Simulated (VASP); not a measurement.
# Which magnetic order does CeB2C2 take?, part 2 of 3

Wanted: the lowest of several collinear orders of CeB2C2. The start is a cell from a database of measured crystal structures.

VASP 6.6.1, plane waves and PAW; the level of theory is named at each step.

So far: The structure; Magnetic order, 10 atoms.

## Step 3: Magnetic order, 10 atoms (run 2)

This step: PBEsol, DFT+U (Ce f 6 eV), spin-polarised, from moments of both signs; plane waves and PAW (Ce, B, C) (VASP 6.6.1).

The input, INCAR:

```
SYSTEM = CeB2C2
PREC = Normal
ENCUT = 480
EDIFF = 1E-06
NELM = 150
ISMEAR = -1
SIGMA = 0.1
LREAL = .FALSE.
ALGO = Normal
GGA = PS
NBANDS = 38
ISPIN = 2
MAGMOM = 1 -1 0 0 0 0 0 0 0 0
LDAU = .TRUE.
LDAUTYPE = 2
LDAUL = 3 -1 -1
LDAUU = 6 0 0
LDAUJ = 0 0 0
LDAUPRINT = 1
LASPH = .TRUE.
LMAXMIX = 6
AMIX = 0.2
BMIX = 1E-04
AMIX_MAG = 0.8
BMIX_MAG = 1E-04
LORBIT = 11
LWAVE = .FALSE.
LCHARG = .TRUE.
KPAR = 4
```

The input, POSCAR:

```
CeB2C2
1.0
    5.3958000000      0.0000000000      0.0000000000
    0.0000000000      5.3958000000      0.0000000000
    0.0000000000      0.0000000000      3.8442000000
Ce B C
2 4 4
Direct
    0.0000000000      0.0000000000      0.0000000000
    0.5000000000      0.5000000000      0.0000000000
    0.3610000000      0.8610000000      0.5000000000
    0.1390000000      0.3610000000      0.5000000000
    0.6390000000      0.1390000000      0.5000000000
    0.8610000000      0.6390000000      0.5000000000
    0.1600000000      0.6600000000      0.5000000000
    0.3400000000      0.1600000000      0.5000000000
    0.8400000000      0.3400000000      0.5000000000
    0.6600000000      0.8400000000      0.5000000000
```

The input, KPOINTS:

```
Automatic mesh
0
Gamma
6 6 10
0 0 0
```

The projector-augmented-wave data sets are Ce, B and C (PBE family, release 64).

Started as:

```bash
mpirun -np 4 vasp_std
```

The log of the run:

```text
[banner, memory and clock lines left out]
running    4 mpi-ranks, on    1 nodes
 distrk:  each k-point on    1 cores,    4 groups
 distr:  one band on    1 cores,    1 groups

 POSCAR found type information on POSCAR CeB C
 POSCAR found :  3 types and      10 ions
 [... a notice as in an earlier step ...]

 LDA part: xc-table for (Slater+PW92), standard interpolation
 POSCAR, INCAR and KPOINTS ok, starting setup
 FFT: planning ... GRIDC
 FFT: planning ... GRID_SOFT
 FFT: planning ... GRID
 WAVECAR not read
 entering main loop
       N       E                     dE             d eps       ncg     rms          rms(c)
DAV:   1     0.517150523185E+03    0.51715E+03   -0.20127E+04  9120   0.148E+03
DAV:   2     0.197878365606E+02   -0.49736E+03   -0.45005E+03 10720   0.328E+02
DAV:   3    -0.855143198114E+02   -0.10530E+03   -0.10224E+03 13106   0.153E+02
DAV:   4    -0.917688388944E+02   -0.62545E+01   -0.61861E+01 16024   0.423E+01
DAV:   5    -0.920576871522E+02   -0.28885E+00   -0.28781E+00 16256   0.859E+00    0.204E+01
DAV:   6    -0.803231162903E+02    0.11735E+02   -0.23824E+01 13256   0.228E+01    0.121E+01
DAV:   7    -0.818986747496E+02   -0.15756E+01   -0.45818E+01 13914   0.244E+01    0.152E+01
DAV:   8    -0.810093633630E+02    0.88931E+00   -0.37594E+00 16086   0.949E+00    0.125E+01
DAV:   9    -0.805590004774E+02    0.45036E+00   -0.18416E+00 15098   0.470E+00    0.121E+01
DAV:  10    -0.805754289240E+02   -0.16428E-01   -0.83071E-02 14690   0.137E+00    0.122E+01
[... 120 further cycles ...]
DAV: 131    -0.794137533686E+02   -0.11073E-02   -0.17256E-02 15624   0.323E-01    0.739E-02
DAV: 132    -0.794132818083E+02    0.47156E-03   -0.29934E-03 15266   0.169E-01    0.549E-02
DAV: 133    -0.794130542797E+02    0.22753E-03   -0.83046E-04 15688   0.746E-02    0.419E-02
DAV: 134    -0.794128886157E+02    0.16566E-03   -0.55545E-04 15372   0.549E-02    0.476E-02
DAV: 135    -0.794127819108E+02    0.10670E-03   -0.23707E-04 14784   0.384E-02    0.462E-02
DAV: 136    -0.794129327166E+02   -0.15081E-03   -0.39774E-04 15308   0.566E-02    0.480E-02
DAV: 137    -0.794131672844E+02   -0.23457E-03   -0.92796E-04 15656   0.760E-02    0.539E-02
DAV: 138    -0.794129979075E+02    0.16938E-03   -0.45624E-04 15462   0.613E-02    0.502E-02
DAV: 139    -0.794130012314E+02   -0.33240E-05   -0.24252E-06  8794   0.848E-03    0.499E-02
DAV: 140    -0.794130021631E+02   -0.93167E-06   -0.26093E-07  8668   0.294E-03
   1 F= -.79413002E+02 E0= -.79296700E+02  d E =-.232604E+00  mag=     0.0000
```

Run time: 6.8 min. Hardware: 4 MPI ranks of Intel Xeon 6975P-C (Granite Rapids), shared host; peak memory 1.7 GiB.

From OUTCAR (step 3):

```text
 Found     60 irreducible k-points:

   NELECT =      52.0000    total number of electrons

atom =   1  type =  1  l = 3

 onsite density matrix

spin component  1

  0.0875  0.0000 -0.0399 -0.0000  0.0321 -0.0000  0.0000
  0.0000  0.0457  0.0000 -0.0000  0.0000  0.0000  0.0000
 -0.0399  0.0000  0.0493  0.0000 -0.0000 -0.0000  0.0321
 -0.0000 -0.0000  0.0000  0.0256  0.0000 -0.0000 -0.0000
  0.0321  0.0000 -0.0000  0.0000  0.0493 -0.0000  0.0399
 -0.0000  0.0000 -0.0000 -0.0000 -0.0000  0.0679 -0.0000
  0.0000  0.0000  0.0321 -0.0000  0.0399 -0.0000  0.0875

spin component  2

  0.0188  0.0000 -0.0005 -0.0000  0.0028 -0.0000  0.0000
  0.0000  0.0472  0.0000 -0.0000  0.0000 -0.0103  0.0000
 -0.0005  0.0000  0.0147  0.0000  0.0000 -0.0000  0.0028
 -0.0000 -0.0000  0.0000  0.0964 -0.0000 -0.0000 -0.0000
  0.0028  0.0000  0.0000 -0.0000  0.0147 -0.0000  0.0005
 -0.0000 -0.0103 -0.0000 -0.0000 -0.0000  0.0984 -0.0000
  0.0000  0.0000  0.0028 -0.0000  0.0005 -0.0000  0.0188

 occupancies and eigenvectors

  o =  0.0132  v =  0.0000  0.0000  0.0000  0.0000  0.0000  0.0000  0.0000 -0.0605 -0.0000 -0.8898  0.0000 -0.0509  0.0000  0.4494      0.0000  0.0000  0.0000  0.0000  0.0000  0.0000  0.0000  0.0000  0.0000  0.0000  0.0000  0.0000  0.0000  0.0000
  o =  0.0132  v =  0.0000  0.0000  0.0000  0.0000  0.0000  0.0000  0.0000 -0.4494  0.0000 -0.0509 -0.0000  0.8898 -0.0000 -0.0605      0.0000  0.0000  0.0000  0.0000  0.0000  0.0000  0.0000  0.0000  0.0000  0.0000  0.0000  0.0000  0.0000  0.0000
  o =  0.0138  v =  0.4497  0.0000  0.8213 -0.0000 -0.0114  0.0000 -0.3509  0.0000  0.0000  0.0000  0.0000  0.0000  0.0000  0.0000      0.0000  0.0000  0.0000  0.0000  0.0000  0.0000  0.0000  0.0000  0.0000  0.0000  0.0000  0.0000  0.0000  0.0000
  o =  0.0138  v = -0.3509  0.0000  0.0114 -0.0000  0.8213 -0.0000 -0.4497  0.0000  0.0000  0.0000  0.0000  0.0000  0.0000  0.0000      0.0000  0.0000  0.0000  0.0000  0.0000  0.0000  0.0000  0.0000  0.0000  0.0000  0.0000  0.0000  0.0000  0.0000
  o =  0.0203  v =  0.0000  0.0000  0.0000  0.0000  0.0000  0.0000  0.0000 -0.7503 -0.0000  0.3128 -0.0000 -0.3283 -0.0000  0.4811      0.0000  0.0000  0.0000  0.0000  0.0000  0.0000  0.0000  0.0000  0.0000  0.0000  0.0000  0.0000  0.0000  0.0000
  o =  0.0203  v =  0.0000  0.0000  0.0000  0.0000  0.0000  0.0000  0.0000  0.4811 -0.0000  0.3283 -0.0000  0.3128  0.0000  0.7503      0.0000  0.0000  0.0000  0.0000  0.0000  0.0000  0.0000  0.0000  0.0000  0.0000  0.0000  0.0000  0.0000  0.0000
  o =  0.0256  v = -0.0000  0.0000  0.0000  1.0000  0.0000  0.0000 -0.0000  0.0000  0.0000  0.0000  0.0000  0.0000  0.0000  0.0000      0.0000  0.0000  0.0000  0.0000  0.0000  0.0000  0.0000  0.0000  0.0000  0.0000  0.0000  0.0000  0.0000  0.0000
  o =  0.0452  v =  0.0000  0.0000  0.0000  0.0000  0.0000  0.0000  0.0000 -0.0000  0.9817 -0.0000  0.0000 -0.0000  0.1904  0.0000      0.0000  0.0000  0.0000  0.0000  0.0000  0.0000  0.0000  0.0000  0.0000  0.0000  0.0000  0.0000  0.0000  0.0000
  o =  0.0457  v =  0.0000 -1.0000  0.0000  0.0000  0.0000  0.0002 -0.0000  0.0000  0.0000  0.0000  0.0000  0.0000  0.0000  0.0000      0.0000  0.0000  0.0000  0.0000  0.0000  0.0000  0.0000  0.0000  0.0000  0.0000  0.0000  0.0000  0.0000  0.0000
  o =  0.0679  v = -0.0000 -0.0002  0.0000  0.0000 -0.0000 -1.0000 -0.0000  0.0000  0.0000  0.0000  0.0000  0.0000  0.0000  0.0000      0.0000  0.0000  0.0000  0.0000  0.0000  0.0000  0.0000  0.0000  0.0000  0.0000  0.0000  0.0000  0.0000  0.0000
  o =  0.0964  v =  0.0000  0.0000  0.0000  0.0000  0.0000  0.0000  0.0000  0.0000  0.0000 -0.0000 -1.0000 -0.0000 -0.0000 -0.0000      0.0000  0.0000  0.0000  0.0000  0.0000  0.0000  0.0000  0.0000  0.0000  0.0000  0.0000  0.0000  0.0000  0.0000
  o =  0.1004  v =  0.0000  0.0000  0.0000  0.0000  0.0000  0.0000  0.0000 -0.0000 -0.1904  0.0000 -0.0000  0.0000  0.9817 -0.0000      0.0000  0.0000  0.0000  0.0000  0.0000  0.0000  0.0000  0.0000  0.0000  0.0000  0.0000  0.0000  0.0000  0.0000
  o =  0.1231  v = -0.6067  0.0000  0.5693 -0.0000  0.0360 -0.0000  0.5536  0.0000  0.0000  0.0000  0.0000  0.0000  0.0000  0.0000      0.0000  0.0000  0.0000  0.0000  0.0000  0.0000  0.0000  0.0000  0.0000  0.0000  0.0000  0.0000  0.0000  0.0000
  o =  0.1231  v =  0.5536  0.0000 -0.0360 -0.0000  0.5693 -0.0000  0.6067  0.0000  0.0000  0.0000  0.0000  0.0000  0.0000  0.0000      0.0000  0.0000  0.0000  0.0000  0.0000  0.0000  0.0000  0.0000  0.0000  0.0000  0.0000  0.0000  0.0000  0.0000

atom =   2  type =  1  l = 3

 onsite density matrix

spin component  1

  0.0188  0.0000 -0.0005 -0.0000 -0.0028  0.0000 -0.0000
  0.0000  0.0472  0.0000 -0.0000 -0.0000  0.0103 -0.0000
 -0.0005  0.0000  0.0147 -0.0000 -0.0000  0.0000 -0.0028
 -0.0000 -0.0000 -0.0000  0.0964  0.0000  0.0000 -0.0000
 -0.0028 -0.0000 -0.0000  0.0000  0.0147 -0.0000  0.0005
  0.0000  0.0103  0.0000  0.0000 -0.0000  0.0984 -0.0000
 -0.0000 -0.0000 -0.0028 -0.0000  0.0005 -0.0000  0.0188

spin component  2

  0.0875  0.0000 -0.0399 -0.0000 -0.0321  0.0000 -0.0000
  0.0000  0.0457  0.0000 -0.0000 -0.0000 -0.0000 -0.0000
 -0.0399  0.0000  0.0493 -0.0000 -0.0000  0.0000 -0.0321
 -0.0000 -0.0000 -0.0000  0.0256  0.0000  0.0000 -0.0000
 -0.0321 -0.0000 -0.0000  0.0000  0.0493 -0.0000  0.0399
  0.0000 -0.0000  0.0000  0.0000 -0.0000  0.0679 -0.0000
[...]
o =  0.0457  v =  0.0000  0.0000  0.0000  0.0000  0.0000  0.0000  0.0000  0.0000 -1.0000 -0.0000  0.0000  0.0000 -0.0002 -0.0000      0.0000  0.0000  0.0000  0.0000  0.0000  0.0000  0.0000  0.0000  0.0000  0.0000  0.0000  0.0000  0.0000  0.0000
  o =  0.0679  v =  0.0000  0.0000  0.0000  0.0000  0.0000  0.0000  0.0000  0.0000 -0.0002 -0.0000  0.0000  0.0000  1.0000  0.0000      0.0000  0.0000  0.0000  0.0000  0.0000  0.0000  0.0000  0.0000  0.0000  0.0000  0.0000  0.0000  0.0000  0.0000
  o =  0.0964  v = -0.0000 -0.0000 -0.0000  1.0000 -0.0000 -0.0000 -0.0000  0.0000  0.0000  0.0000  0.0000  0.0000  0.0000  0.0000      0.0000  0.0000  0.0000  0.0000  0.0000  0.0000  0.0000  0.0000  0.0000  0.0000  0.0000  0.0000  0.0000  0.0000
  o =  0.1004  v =  0.0000  0.1904 -0.0000  0.0000  0.0000  0.9817  0.0000  0.0000  0.0000  0.0000  0.0000  0.0000  0.0000  0.0000      0.0000  0.0000  0.0000  0.0000  0.0000  0.0000  0.0000  0.0000  0.0000  0.0000  0.0000  0.0000  0.0000  0.0000
  o =  0.1231  v =  0.0000  0.0000  0.0000  0.0000  0.0000  0.0000  0.0000  0.0000 -0.0000 -0.3571  0.0000  0.4448 -0.0000  0.8214      0.0000  0.0000  0.0000  0.0000  0.0000  0.0000  0.0000  0.0000  0.0000  0.0000  0.0000  0.0000  0.0000  0.0000
  o =  0.1231  v =  0.0000  0.0000  0.0000  0.0000  0.0000  0.0000  0.0000  0.8214  0.0000 -0.4448 -0.0000 -0.3571  0.0000  0.0000      0.0000  0.0000  0.0000  0.0000  0.0000  0.0000  0.0000  0.0000  0.0000  0.0000  0.0000  0.0000  0.0000  0.0000

 E-fermi :   8.1483

 spin component 1
 k-point     1 :       0.0000    0.0000    0.0000
  band No.  band energies     occupation
    ...
     22       5.6922      1.00000
     23       6.1508      1.00000
     24       6.1508      1.00000
     25       6.6762      1.00000
     26       7.8921      0.92841
     27       8.2657      0.23619
     28       8.4884      0.03228
     29       8.4884      0.03228
     30       8.7567      0.00227
     31       8.7849      0.00172
    ...

 k-point     2 :       0.1667    0.0000    0.0000
  band No.  band energies     occupation
    ...
     22       5.8280      1.00000
     23       5.8798      1.00000
     24       6.1423      1.00000
     25       6.8181      1.00000
     26       7.5870      0.99637
     27       8.3784      0.09106
     28       8.4773      0.03594
     29       8.6167      0.00916
     30       8.6661      0.00561
     31       8.7736      0.00192
    ...

 k-point     3 :       0.3333    0.0000    0.0000
  band No.  band energies     occupation
    ...
     22       5.1814      1.00000
     23       5.2074      1.00000
     24       6.1155      1.00000
     25       7.2674      0.99985
     26       7.7701      0.97773
     27       8.3404      0.12784
     28       8.4350      0.05383
     29       8.5406      0.01940
     30       8.7679      0.00203
     31       8.7880      0.00166
    ...

 k-point     4 :       0.5000    0.0000    0.0000
  band No.  band energies     occupation
    ...
     22       4.7603      1.00000
     23       5.4774      1.00000
     24       5.4780      1.00000
     25       7.8402      0.95613
     26       8.0110      0.79790
     27       8.2281      0.31057
     28       8.3777      0.09165
     29       8.4117      0.06703
     30       8.7420      0.00263
     31       8.7652      0.00209
    ...

  Total       -3.9512972     -3.9512972     -7.9204354      0.0000000      0.0000000      0.0000000
  in kB      -56.5630230    -56.5630230   -113.3814416      0.0000000      0.0000000      0.0000000
  external PRESSURE =     -75.5024958 kB  Pullay stress =       0.0000000 kB

 POSITION                                       TOTAL-FORCE (eV/Angst)
 -----------------------------------------------------------------------------------
      0.00000      0.00000      0.00000        -0.000000     -0.000000     -0.000000
      2.69790      2.69790      0.00000        -0.000000     -0.000000     -0.000000
      1.94788      4.64578      1.92210         0.154481      0.154481     -0.000000
      0.75002      1.94788      1.92210        -0.154481      0.154481     -0.000000
      3.44792      0.75002      1.92210        -0.154481     -0.154481     -0.000000
      4.64578      3.44792      1.92210         0.154481     -0.154481      0.000000
      0.86333      3.56123      1.92210         0.074252      0.074252      0.000000
      1.83457      0.86333      1.92210        -0.074252      0.074252     -0.000000
      4.53247      1.83457      1.92210        -0.074252     -0.074252     -0.000000
      3.56123      4.53247      1.92210         0.074252     -0.074252      0.000000
 -----------------------------------------------------------------------------------
    total drift:                               -0.000000      0.000000     -0.000000

  FREE ENERGIE OF THE ION-ELECTRON SYSTEM (eV)
  ---------------------------------------------------
  free  energy   TOTEN  =       -79.4130021631 eV

  energy  without entropy=      -79.1803986112  energy(sigma->0) =      -79.29670039

 total charge
# of ion       s       p       d       f       tot
--------------------------------------------------
    1        1.985   5.728   1.047   0.719   9.479
    2        1.985   5.728   1.047   0.719   9.479
    3        0.695   1.334   0.000   0.000   2.029
    4        0.695   1.334   0.000   0.000   2.029
    5        0.695   1.334   0.000   0.000   2.029
    6        0.695   1.334   0.000   0.000   2.029
    7        0.843   1.656   0.000   0.000   2.499
    8        0.843   1.656   0.000   0.000   2.499
    9        0.843   1.656   0.000   0.000   2.499
   10        0.843   1.656   0.000   0.000   2.499
--------------------------------------------------
tot         10.123  23.417   2.095   1.439  37.073

 magnetization (x)
# of ion       s       p       d       f       tot
--------------------------------------------------
    1       -0.000  -0.000  -0.007   0.108   0.100
    2        0.000   0.000   0.007  -0.108  -0.100
    3        0.000   0.000   0.000   0.000   0.000
    4        0.000   0.000   0.000   0.000   0.000
    5        0.000   0.000   0.000   0.000   0.000
    6        0.000   0.000   0.000   0.000   0.000
    7        0.000   0.000   0.000   0.000   0.000
    8        0.000   0.000   0.000   0.000   0.000
    9        0.000   0.000   0.000   0.000   0.000
   10        0.000   0.000   0.000   0.000   0.000
--------------------------------------------------
tot          0.000   0.000   0.000   0.000   0.000

[... 9 parts as in an earlier step ...]

[... 5 further parts left out ...]
```

The magnetic state follows from one typed start and may not be the lowest. DFT+U on an f shell has many metastable occupations, and no search among them was made. The PAW data sets were made with PBE, which is usual practice but a small mismatch for other functionals.

This step gave:

```yaml
electronic_cycles: 140
electrons: 52
free_energy_toten: -79.4130 eV
energy_at_zero_smearing: -79.2967 eV
fermi_energy: 8.148 eV
metallic: yes
```

Spin moment in the PAW sphere by atom:

| atom | spin moment in the PAW sphere (μB) |
| --- | --- |
| Ce1 | 0.100 |
| Ce2 | -0.100 |
| B3 | 0.000 |
| B4 | 0.000 |
| B5 | 0.000 |
| B6 | 0.000 |
| C7 | 0.000 |
| C8 | 0.000 |
| C9 | 0.000 |
| C10 | 0.000 |

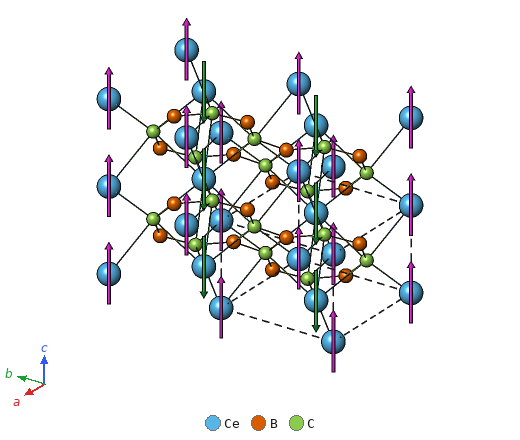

Spin moment in the PAW sphere as arrows, the longest 0.1 μB. Up and down stand for the sign. Arrows give size and sign along the axis of quantisation, drawn up and down the page. The two directions have two colours. 1×2×2 cells are drawn. Some periodic images of atoms are drawn too.

Force by atom:

| atom | x (eV/Å) | y (eV/Å) | z (eV/Å) | size |
| --- | --- | --- | --- | --- |
| Ce1 | 0.000 | 0.000 | 0.000 | 0.000 |
| Ce2 | 0.000 | 0.000 | 0.000 | 0.000 |
| B3 | 0.154 | 0.154 | 0.000 | 0.218 |
| B4 | -0.154 | 0.154 | 0.000 | 0.218 |
| B5 | -0.154 | -0.154 | 0.000 | 0.218 |
| B6 | 0.154 | -0.154 | 0.000 | 0.218 |
| C7 | 0.074 | 0.074 | 0.000 | 0.105 |
| C8 | -0.074 | 0.074 | 0.000 | 0.105 |
| C9 | -0.074 | -0.074 | 0.000 | 0.105 |
| C10 | 0.074 | -0.074 | 0.000 | 0.105 |

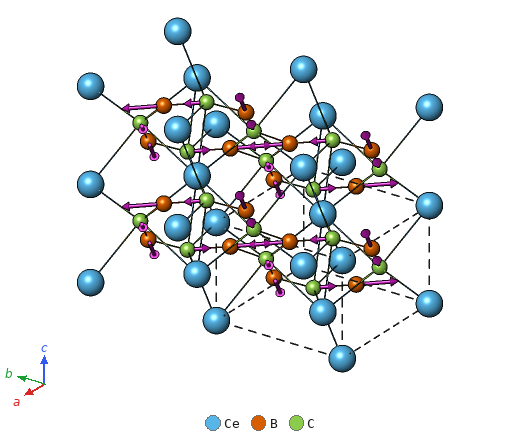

Force as arrows, the longest 0.218 eV/Å. 1×2×2 cells are drawn. Some periodic images of atoms are drawn too.

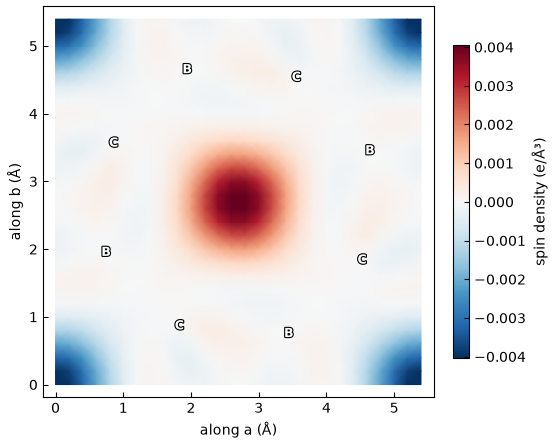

Spin density in the ab plane at fractional z = 0.500, with atoms of B and C within 0.2 Å of it.

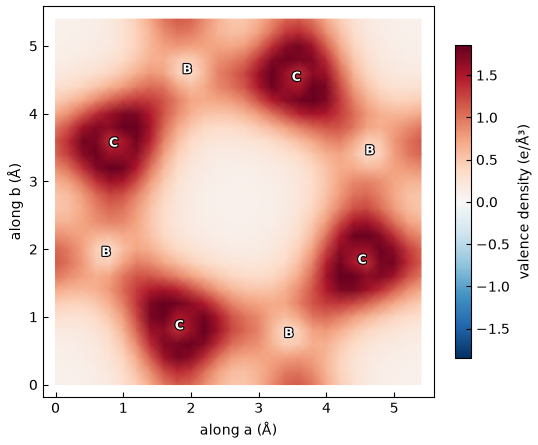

Valence density in the ab plane at fractional z = 0.500, with atoms of B and C within 0.2 Å of it. It is the smooth field of the valence electrons, not physical close to the nuclei.

The largest moment at the end is 0.10 μB, and the moments of the cell sum to 0.00 μB.

(Part 2 of 3 ends here.)

[Lines on the potential files, build, host, timing and source positions are cut from VASP's logs without a mark.]

[Logs are printed without paths, hosts, clocks, repeated set-up lines and the standing remarks that a program may print on its own settings, such as how far it seeks lower states.]

[Hosts, paths, dates, database ids (printed as entryN), source tags and the programs' standing remarks are cut or masked in the printed files.]

[Runs that stopped without an error message from VASP are left out.]

[In band tables of VASP the shares of atoms and orbitals are scaled to a sum of 1 inside the atoms' spheres.]
